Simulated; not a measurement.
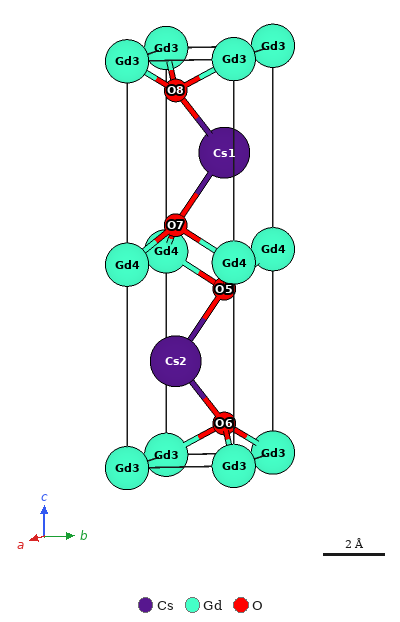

The input geometry (ball-and-stick view of the cell of the calculation, seen slightly off an axis; atoms are numbered from 1 in the order of the input). An atom can appear more than once, as a periodic image.

# CsGdO2: single-point calculation

System: CsGdO2 (P6₃/mmc, 8 atoms in the cell).
Method: DFT, PBEsol, plane waves, PAW, Ueff = 6 eV on Gd f, spin-polarised.

The structure derives from a Materials Project entry. Figures and captions count atoms from 1; the log counts them from 0 in places.

### The input
```yaml
crystal:
  lattice:
    - [3.5621506013, 2.9e-09, 0.0]
    - [-1.7810753031, 3.0849129114, 0.0]
    - [0.0, 0.0, 13.5386098594]
  atoms:
    - { symbol: Cs, position: [0.3333333333, 0.6666666667, 0.75] }
    - { symbol: Cs, position: [0.6666666667, 0.3333333333, 0.25] }
    - { symbol: Gd, position: [0.0, 0.0, 0.0], spin: 7.57 }
    - { symbol: Gd, position: [0.0, 0.0, 0.5], spin: 7.57 }
    - { symbol: O, position: [0.3333333333, 0.6666666667, 0.4156540499] }
    - { symbol: O, position: [0.3333333333, 0.6666666667, 0.0843459501] }
    - { symbol: O, position: [0.6666666667, 0.3333333333, 0.5843459501] }
    - { symbol: O, position: [0.6666666667, 0.3333333333, 0.9156540499] }
kpoints:
  mp_grid: { grid: [9, 9, 2] }
hamiltonian:
  xc: pbesol
  hubbard: { sites: [{ species: Gd, l: f, u_eff: 6.0 }] }
  pseudopotentials: { kind: paw, source: dft }
scf:
  occupations: { method: gaussian, width: 0.02 }
  lower_state_search: "off"
  convergence: { dr2_threshold: 1.0e-09 }
output:
  forces: true
  eigenvalues: true
  stress: true
magnetization:
  spin_polarized: true
```

Hardware: 8 threads of Arm Neoverse V1, 24 GiB of memory available, shared host.

Command:
```bash
dft run input.yaml --threads 8 --pin off --max-ram 14336MiB --backend cpu --events-out ev --progress --plain --runs-dir out
```

### Output
```
Warning: output.stress: scf.convergence.dr2_threshold = 1e-9 eV is looser than the 8e-10 eV advised for a printed stress (1e-10 eV for each atom of the cell: 8). What an SCF threshold leaves in a stress goes as its square root, and in the free energy as the threshold itself, and one threshold admits the most on a small cell: of the crystals measured, under no hybrid functional and no lock of the moments, on runs that ended without the residual-converged pass, on stresses that held no estimate of that error, the worst erred by over 100 MPa in a component at 1e-7 eV an atom and by under 5 at 1e-10. Set scf.convergence.dr2_threshold to 8e-10 eV or tighter. The threshold is an SCF's pass mark: one that does not reach it within its budget of iterations ends unconverged, or closes short of it on a stop that the run arms, and scf.convergence.dr2_threshold's page says what that costs each kind of run
Cs: projections on atomic orbitals take those of the free atom [Kr 4d10] 5s2 5p6 6s1, of charge +0.00 (hamiltonian.pseudopotentials.projection_atoms); the dataset's partial waves leave at most 6.3e-8 of an orbital's norm unspanned inside its sphere
Gd: projections on atomic orbitals take those of the free atom [Kr 4d10] 4f7 5s2 5p6 5d1 6s2, of charge +0.00 (hamiltonian.pseudopotentials.projection_atoms); the dataset's partial waves leave at most 8.0e-6 of an orbital's norm unspanned inside its sphere
O: projections on atomic orbitals take those of the free atom [He] 2s2 2p4, of charge +0.00 (hamiltonian.pseudopotentials.projection_atoms); the dataset's partial waves leave at most 3.8e-11 of an orbital's norm unspanned inside its sphere
Engine: dft, aarch64-unknown-linux-gnu
Pseudopotentials: kind: paw
Pseudopotential: Cs, paw, valence charge 9, recommended cutoff 520 eV (normal), Cs.paw
Pseudopotential: Gd, paw, valence charge 18, recommended cutoff 640 eV (normal), Gd.paw
Pseudopotential: O, paw, valence charge 6, recommended cutoff 930 eV (normal), O.paw
Functional definition: PBEsol
  exchange = pbesol_x
  correlation = pbesol_c
Crystal: 8 atoms, lattice volume = 148.775 Å³
Basis set: ecut = 930 eV, 9529 PW (Γ), exchange–correlation on 108×108×384 points (8 copies of the dense FFT grid, shifted against one another)
Bands: 56, of which v1, the nominal top of the filled ones, is band 39 counted from 1 (38 counted from 0)
Symmetry: 24 space group operations
Space group: P63/mmc (ITA 194), of the structure as read, at distance tolerance 5.3e-5 Å
Magnetic group: BNS 194.263 (UNI 1493), of the structure as read, at distance tolerance 5.3e-5 Å
k-points: 24 of 162
Non-local potential: Cs, projectors of the file, l = 0: 3, l = 1: 2, l = 2: 2, l = 3: 3
Non-local potential: Gd, projectors of the file, l = 0: 2, l = 1: 2, l = 2: 2, l = 3: 3
Non-local potential: O, projectors of the file, l = 0: 2, l = 1: 2, l = 2: 1
PAW form: soft (Blöchl's): semilocal exchange-correlation on the pseudo side does not see the compensation charge
PAW frozen core: Cs, regenerated for the run's functional, and the local potential with it (the file was generated under x = pbe(κ = 0.804, μ = 0.2195149727645171), c = pbe(β = 0.06672455060314922))
PAW frozen core: Gd, regenerated for the run's functional, and the local potential with it (the file was generated under x = pbe(κ = 0.804, μ = 0.2195149727645171), c = pbe(β = 0.06672455060314922))
PAW frozen core: O, regenerated for the run's functional, and the local potential with it (the file was generated under x = pbe(κ = 0.804, μ = 0.2195149727645171), c = pbe(β = 0.06672455060314922))
PAW one-centre angular grid: Cs, 194 points (default); XC on 64 Gauss nodes
PAW one-centre angular grid: Gd, 590 points (default); XC on 64 Gauss nodes
PAW one-centre angular grid: O, 110 points (default); XC on 64 Gauss nodes
Initial density: superposition of atomic densities (chi_scale 0.1, normalization cell, long waves kept (reshape's long-wave potential 0.14 eV rms))
Starting moments: Σ|m| = 15.14 μB on 2 of 8 sites
Initial wavefunctions: pseudopotential atomic-orbital guess
Functional: x = pbesol(κ = 0.804, μ = 0.12345679012345678), c = pbesol(β = 0.046)
SCF iter   1: F=—  HF=-31940.411135 eV  |F-HF|=—  |Δ(HF+E_count)|=         —  Δρ=1.73e-1 (↑1.73e-1 ↓1.65e-1)  dr2=9.81e0  dr2_m=3.62e1  M=14.000 μB ∫|m|=14.887 μB  β_m=1.00  ethr=3.10e-3  ⟨swp⟩=24.9  Hψ=26175  notcnv=0  defer=3
preconditioner: auto → Resta (q_TF=auto, 2.450 Å⁻¹)  ε∞=4.9  [insulator: Δε(μ)=0.988 eV  Ē_g=13.307 eV  σ=0.020 eV  W_gap=1.00  n_scr=40 (ndim 8)  ℏωp=26.2 eV  f_vac=0.000  D(μ)=0.00/eV (n_scr^D=0)  ε∞_Penn≈4.9]
spin=Collinear: Resta preconditioning applied to the charge; magnetization (m = ρ↑ − ρ↓) channel mixes plain (no charge-response kernel on spin).
SCF iter   2: F=—  HF=-31940.001668 eV  |F-HF|=—  |Δ(HF+E_count)|=   4.09e-1  Δρ=1.91e-2 (↑1.91e-2 ↓1.72e-2)  dr2=9.95e-1  dr2_m=2.32e-1  M=14.000 μB ∫|m|=14.427 μB  β_m=1.00  ethr=3.10e-3  ⟨swp⟩=5.6  Hψ=7934  notcnv=0  defer=229
SCF iter   3: F=—  HF=-31942.275337 eV  |F-HF|=—  |Δ(HF+E_count)|=    2.27e0  Δρ=8.92e-3 (↑8.92e-3 ↓7.43e-3)  dr2=4.75e-1  dr2_m=7.67e-3  M=14.000 μB ∫|m|=14.300 μB  β_m=1.00  ethr=1.28e-3  ⟨swp⟩=5.9  Hψ=6606  notcnv=0  defer=227
SCF iter   4: F=—  HF=-31943.713210 eV  |F-HF|=—  |Δ(HF+E_count)|=    1.44e0  Δρ=6.18e-3 (↑6.18e-3 ↓5.02e-3)  dr2=1.50e-1  dr2_m=1.17e-3  M=14.000 μB ∫|m|=14.274 μB  β_m=0.30  ethr=6.09e-4  ⟨swp⟩=7.2  Hψ=8558  notcnv=0  defer=203
SCF iter   5: F=—  HF=-31944.407923 eV  |F-HF|=—  |Δ(HF+E_count)|=   6.95e-1  Δρ=1.90e-3 (↑1.90e-3 ↓1.45e-3)  dr2=1.14e-2  dr2_m=5.55e-4  M=14.000 μB ∫|m|=14.270 μB  β_m=1.00  ethr=1.93e-4  ⟨swp⟩=5.5  Hψ=7898  notcnv=0  defer=208
SCF iter   6: F=—  HF=-31944.777725 eV  |F-HF|=—  |Δ(HF+E_count)|=   3.70e-1  Δρ=9.75e-4 (↑9.75e-4 ↓8.47e-4)  dr2=3.15e-3  dr2_m=8.09e-5  M=14.000 μB ∫|m|=14.262 μB  β_m=1.00  ethr=1.47e-5  ⟨swp⟩=5.0  Hψ=7426  notcnv=0  defer=203
SCF iter   7: F=—  HF=-31944.959485 eV  |F-HF|=—  |Δ(HF+E_count)|=   1.82e-1  Δρ=3.01e-4 (↑3.01e-4 ↓2.93e-4)  dr2=2.45e-4  dr2_m=3.20e-5  M=14.000 μB ∫|m|=14.259 μB  β_m=0.30  ethr=4.03e-6  ⟨swp⟩=5.0  Hψ=7623  notcnv=0  defer=203
Mixer restart at iter 7: flushing history
spin-set hold released at iteration 7 (site moments contracting): the magnetisation degrees of freedom join the quasi-Newton model from the next iteration; the mixer history was flushed
SCF iter   8: F=—  HF=-31945.048413 eV  |F-HF|=—  |Δ(HF+E_count)|=   8.89e-2  Δρ=3.28e-4 (↑2.60e-4 ↓3.28e-4)  dr2=1.94e-4  dr2_m=4.14e-5  M=14.000 μB ∫|m|=14.257 μB  β_m=0.65  ethr=3.14e-7  ⟨swp⟩=4.2  Hψ=7265  notcnv=0  defer=203
SCF iter   9: F=—  HF=-31945.136619 eV  |F-HF|=—  |Δ(HF+E_count)|=   8.82e-2  Δρ=4.32e-4 (↑4.32e-4 ↓1.30e-4)  dr2=2.02e-4  dr2_m=8.24e-5  M=14.000 μB ∫|m|=14.252 μB  β_m=0.62  ethr=2.49e-7  ⟨swp⟩=6.4  Hψ=9494  notcnv=0  defer=204
SCF iter  10: F=—  HF=-31945.136569 eV  |F-HF|=—  |Δ(HF+E_count)|=   5.01e-5  Δρ=1.27e-4 (↑8.61e-5 ↓1.27e-4)  dr2=3.80e-5  dr2_m=5.41e-6  M=14.000 μB ∫|m|=14.252 μB  β_m=0.61  ethr=2.49e-7  ⟨swp⟩=3.8  Hψ=6257  notcnv=0  defer=208
SCF iter  11: F=—  HF=-31945.136574 eV  |F-HF|=—  |Δ(HF+E_count)|=   4.62e-6  Δρ=5.56e-5 (↑5.56e-5 ↓3.76e-5)  dr2=6.08e-6  dr2_m=1.61e-6  M=14.000 μB ∫|m|=14.251 μB  β_m=0.67  ethr=4.88e-8  ⟨swp⟩=3.4  Hψ=5968  notcnv=0  defer=208
SCF iter  12: F=—  HF=-31945.136783 eV  |F-HF|=—  |Δ(HF+E_count)|=   2.09e-4  Δρ=3.14e-5 (↑3.14e-5 ↓1.60e-5)  dr2=1.49e-6  dr2_m=4.88e-7  M=14.000 μB ∫|m|=14.251 μB  β_m=0.63  ethr=7.80e-9  ⟨swp⟩=3.1  Hψ=5030  notcnv=0  defer=208
SCF iter  13: F=—  HF=-31945.136782 eV  |F-HF|=—  |Δ(HF+E_count)|=   2.03e-7  Δρ=4.83e-6 (↑4.83e-6 ↓4.40e-6)  dr2=1.57e-7  dr2_m=1.01e-8  M=14.000 μB ∫|m|=14.251 μB  β_m=0.81  ethr=1.91e-9  ⟨swp⟩=2.9  Hψ=5510  notcnv=0  defer=208
SCF iter  14: F=—  HF=-31945.136782 eV  |F-HF|=—  |Δ(HF+E_count)|=   3.39e-8  Δρ=9.30e-7 (↑8.17e-7 ↓9.30e-7)  dr2=4.15e-9  dr2_m=2.69e-10  M=14.000 μB ∫|m|=14.251 μB  β_m=0.89  ethr=2.01e-10  ⟨swp⟩=3.2  Hψ=5632  notcnv=0  defer=208
SCF iter  15: F=-31945.136782 eV  HF=-31945.136782 eV  |F-HF|=6.18e-11  |Δ(HF+E_count)|=  2.29e-10  Δρ=1.91e-7 (↑1.67e-7 ↓1.91e-7)  dr2=1.88e-10  dr2_m=1.62e-12  M=14.000 μB ∫|m|=14.251 μB  ethr=1.28e-12  ⟨swp⟩=30.1  Hψ=24803  notcnv=0
SCF 1 converged in 15 iterations: F = -31945.136782 eV  dr2 = 1.88e-10
  greatest PAW one-centre occupation: 0.981 electrons in one spin orbital (limit 2), on the Gd atom at site 2 (counted from 0), in its partial waves of l = 3
```

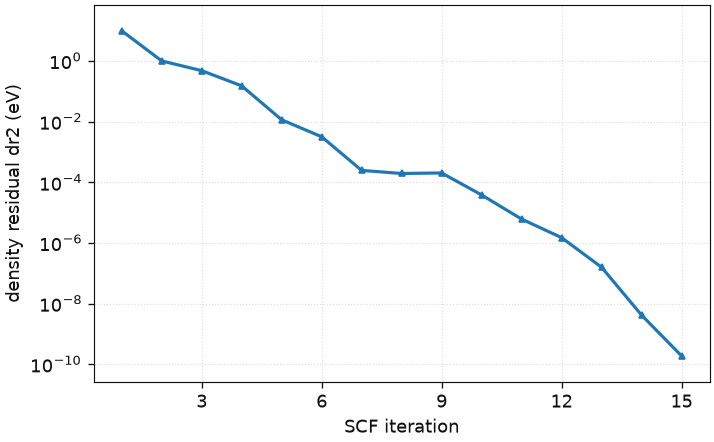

Convergence of the self-consistent field: density residual dr2 against the SCF iteration. The residual falls almost steadily, with no more than small rises.

```
SCF converged after 15 iterations
Magnetization: 14.0000 μB (46.0000 up, 32.0000 down)
Absolute magnetization: 14.2511 μB (∫|ρ↑−ρ↓|, with the PAW one-centre terms)
Spin contamination: 0.0167 ħ² per cell (⟨S²⟩ above its minimum at these occupations)
Per-site moments (μB) at R_I (Å): [(0.0015102880001255376, 1.2552109221319543), (0.001510288000125854, 1.2552109221319545), (6.867942623612643, 0.9703518730243488), (6.867942623612651, 0.970351873024349), (-0.02835794058512178, 0.970351873024349), (-0.028357940585121998, 0.9703518730243488), (-0.02835794058512184, 0.970351873024349), (-0.028357940585121207, 0.970351873024349)]
Free energy (F): -31945.136782 eV
Harris-Foulkes:  -31945.136782 eV  (|F-HF|=6.18e-11)
Internal energy: -31945.136782 eV  (E = F + TS)
E sigma→0 (E₀):  -31945.136782 eV
Fermi energy:    10.880097 eV
--- Per-component energies (eV) ---
  E_band       = -46.366195
  E_kinetic    = 1962.662187
  E_local      = -8918.867421  (includes V_loc(G=0)·N_el)
  E_nonlocal   = 2267.218653
  E_hartree    = 3268.854915
  E_xc         = -1943.866774
  E_vxc        = -1174.093696  (∫ρ·V_xc dr)
  E_hubbard    = 0.327357  (on-site DFT+U / exact-exchange correction)
  E_vhub       = -41.626723  (the Hubbard potential's part of the band-sum identity)
  E_paw        = -22656.601333  (= ΣΔE_a)
  E_vpaw       = -679.369783  (= ΣTr[D̂ρ^β])
  E_aug_tail   = 0.000381  (compensation charges beyond the density's cutoff)
  E_ewald      = -5926.615179
  E_core_change = 1.750430  (= ΣΔE_core)
  E_smearing   = -0.000000  (= −TS)
  E_closure    = -0.000000  (closes the sum)
  Σ components = -31945.136782   (vs F -31945.136782, Δ=0.00e0)
--- Forces (eV/Å), atoms counted from 1 ---
  atom   1  Cs     0.00000000     0.00000000     0.00000000
  atom   2  Cs    -0.00000000    -0.00000000     0.00000000
  atom   3  Gd     0.00000000     0.00000000     0.00000000
  atom   4  Gd    -0.00000000    -0.00000000     0.00000000
  atom   5  O      0.00000000    -0.00000000    -0.00206376
  atom   6  O     -0.00000000    -0.00000000     0.00206376
  atom   7  O     -0.00000000     0.00000000     0.00206376
  atom   8  O     -0.00000000     0.00000000    -0.00206376
  max |Σ_I F_I| component: 2.66e-17 eV/Å
--- Stress (GPa, compression-positive) ---
        0.019987       0.000000       0.000000
       -0.000000       0.019987       0.000000
        0.000000       0.000000      -0.002257
  P = ⅓ Tr σ = 0.0126 GPa (0.126 kbar)
--- Band table (eV; the first three rows and the last of 48) ---
  k-point 0 ↑: bands = ["-32.9844", "-32.9844", "-11.7325", "-11.6697", "-10.9342", "-10.8415", "-10.0734", "-10.0734", "-10.0734", "-10.0734", "-6.2583", "-6.1188", "-5.1871", "-5.0716", "1.7335", "1.7605", "3.2993", "3.2993", "3.3014", "3.3014", "4.3368", "4.3368", "4.3433", "4.3433", "4.3884", "4.3956", "4.4357", "4.4727", "4.4727", "4.4747", "4.4747", "4.5200", "4.5964", "4.5964", "6.9007", "7.2978", "7.2978", "7.3202", "7.3202", "7.4485", "8.8388", "9.4117", "9.4117", "9.4325", "9.4325", "9.5781", "13.2114", "13.3710", "13.6535", "14.8663", "14.8663", "14.8774", "14.9632", "14.9632", "15.7087", "16.0327"]
  k-point 1 ↑: bands = ["-32.9844", "-32.9844", "-11.7028", "-11.7028", "-10.8863", "-10.8863", "-10.0734", "-10.0734", "-10.0734", "-10.0734", "-6.1920", "-6.1920", "-5.1258", "-5.1258", "1.7470", "1.7470", "3.3003", "3.3003", "3.3003", "3.3003", "4.3400", "4.3400", "4.3400", "4.3400", "4.3935", "4.3935", "4.4736", "4.4736", "4.4736", "4.4736", "4.4741", "4.4741", "4.5964", "4.5964", "7.1395", "7.1395", "7.3090", "7.3090", "7.3090", "7.3090", "9.2341", "9.2341", "9.4220", "9.4220", "9.4220", "9.4220", "13.3563", "13.3563", "14.0086", "14.0086", "14.9159", "14.9159", "14.9159", "14.9159", "16.1244", "16.1244"]
  k-point 2 ↑: bands = ["-32.9775", "-32.9775", "-11.6612", "-11.6046", "-10.8908", "-10.8054", "-10.2477", "-10.2422", "-10.0946", "-10.0946", "-6.0762", "-5.9523", "-5.2654", "-5.1641", "1.7907", "1.7995", "2.8134", "2.8213", "3.1949", "3.1976", "4.3473", "4.3479", "4.3504", "4.3567", "4.4011", "4.4045", "4.4454", "4.4569", "4.4604", "4.4708", "4.4735", "4.5026", "4.5744", "4.5748", "7.1028", "7.2981", "7.3960", "7.4287", "7.4332", "7.4555", "8.9662", "9.1379", "9.2216", "9.2956", "9.3489", "9.4854", "13.6196", "13.7380", "14.0495", "14.6541", "14.9133", "14.9935", "15.1158", "15.1825", "15.1935", "15.4352"]
  k-point 23 ↓: bands = ["-29.8381", "-29.8381", "-10.9418", "-10.9418", "-9.0886", "-9.0886", "-9.0835", "-9.0835", "-8.2800", "-8.2800", "-5.0427", "-5.0427", "-5.0077", "-5.0077", "0.8622", "0.8622", "1.0143", "1.0143", "2.2870", "2.2870", "7.6364", "7.6364", "7.7604", "7.7604", "8.1665", "8.1665", "8.2879", "8.2879", "8.6511", "8.6511", "8.9542", "8.9542", "14.0247", "14.0247", "15.1371", "15.1371", "15.2822", "15.2822", "15.3623", "15.3623", "15.6423", "15.6423", "15.6526", "15.6526", "15.7489", "15.7489", "15.8067", "15.8067", "16.2390", "16.2390", "16.3279", "16.3279", "16.4414", "16.4414", "17.0067", "17.0067"]
Occupation matrices written to [file]
```

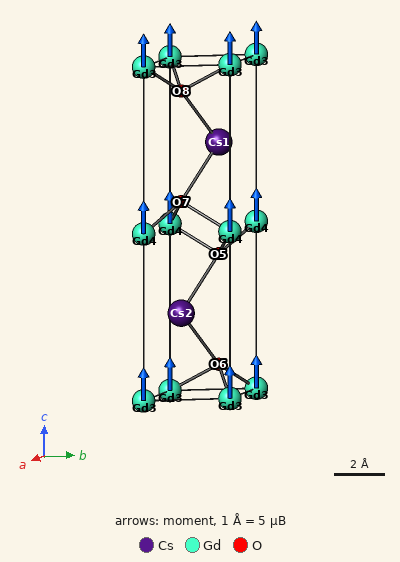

Magnetic moments of the sites as blue arrows (ball-and-stick view of the cell of the calculation, seen slightly off an axis; atoms are numbered from 1 in the order of the input); small moments hardly show. The run is collinear, so the axis drawn is arbitrary. Site moments: Gd3, Gd4 (6.87 μB). They are counted near the atoms and needn't add up to the moment of the cell.

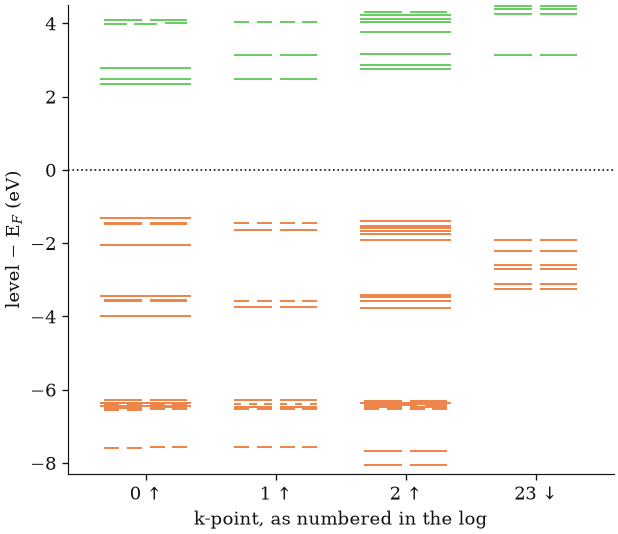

Kohn–Sham levels near the Fermi level (dotted) at the few k-points that the log prints; levels within 0.02 eV of each other stand side by side. Among these points the highest filled and lowest empty levels are 3.63 eV apart; the gap on the full mesh, 2.60 eV, has an edge at a point that isn't printed.

### Results in brief

- outcome: converged
- space group (tolerance 0.01 Å): P6₃/mmc (194)
- electrons treated: 78
- free energy: −31945.1368 eV
- Fermi energy: 10.880 eV
- gap on the k-point mesh: 2.60 eV
- net moment of the cell: 14.00 μB
- integrated absolute moment: 14.25 μB
- pressure: 0.01 GPa
- largest force (length of the vector): 0.002 eV/Å
- wall time: 26 s (CPU time 3.1 min)
- peak memory: 3.1 GiB

### Remarks

Settings chosen away from the usual ones: scf.convergence.dr2_threshold set to 1e-09; hamiltonian.pseudopotentials set to {"kind": "paw", "source": "dft"}; basis.ecutwfc removed. Warnings of the run: the SCF threshold is looser than advised for the printed stress. DFT+U on an f shell has many self-consistent states, and spin–orbit coupling is left out here.
